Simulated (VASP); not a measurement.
# Neighbours in TiSb, shell by shell

TiSb in the hexagonal space group P6₃/mmc, a = 3.893 Å and c = 6.212 Å. This is the relaxed structure, by PBEsol with D3(BJ) dispersion in VASP.

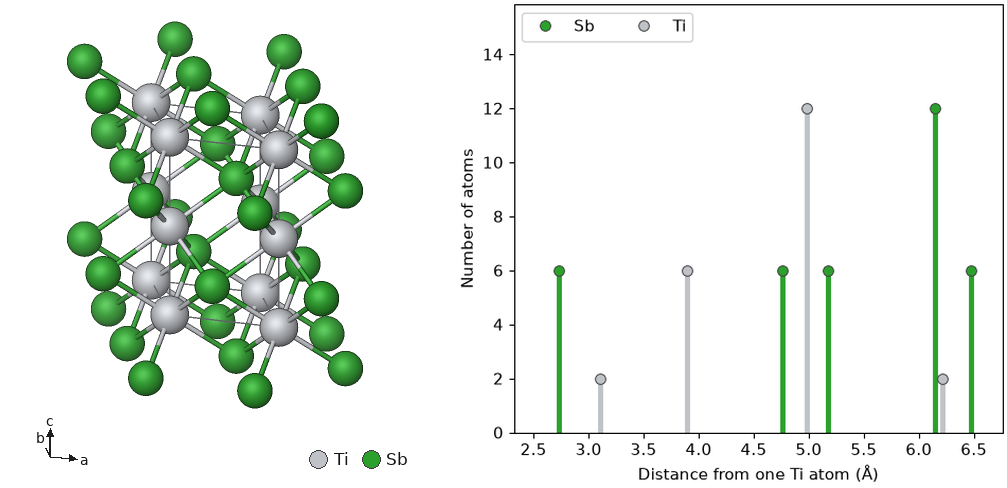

Counting outward from one Ti, the atoms come in shells: 6 Sb at 2.73 Å, 2 Ti at 3.11 Å, 6 Ti at 3.89 Å and 6 Sb at 4.76 Å. These are the distances at which a pair distribution function of the crystal peaks. The nearest other Ti atoms lie 3.11 Å away, 1.14 times as far as the first shell.

```
distance (Å)  element  atoms
       2.732       Sb      6
       3.106       Ti      2
       3.893       Ti      6
       4.756       Sb      6
       4.980       Ti     12
       5.173       Sb      6
       6.146       Sb     12
       6.212       Ti      2
       6.474       Sb      6
```

The relaxed cell's volume is 11.0 % smaller than the measured one.

The run (VASP, cell relaxation, PBEsol+D3(BJ), TiSb, 4 atoms, k-mesh 6×6×4, cutoff 520 eV) took 2.7 min on 2 MPI ranks of AMD EPYC 7R43 (Zen 3), shared host.
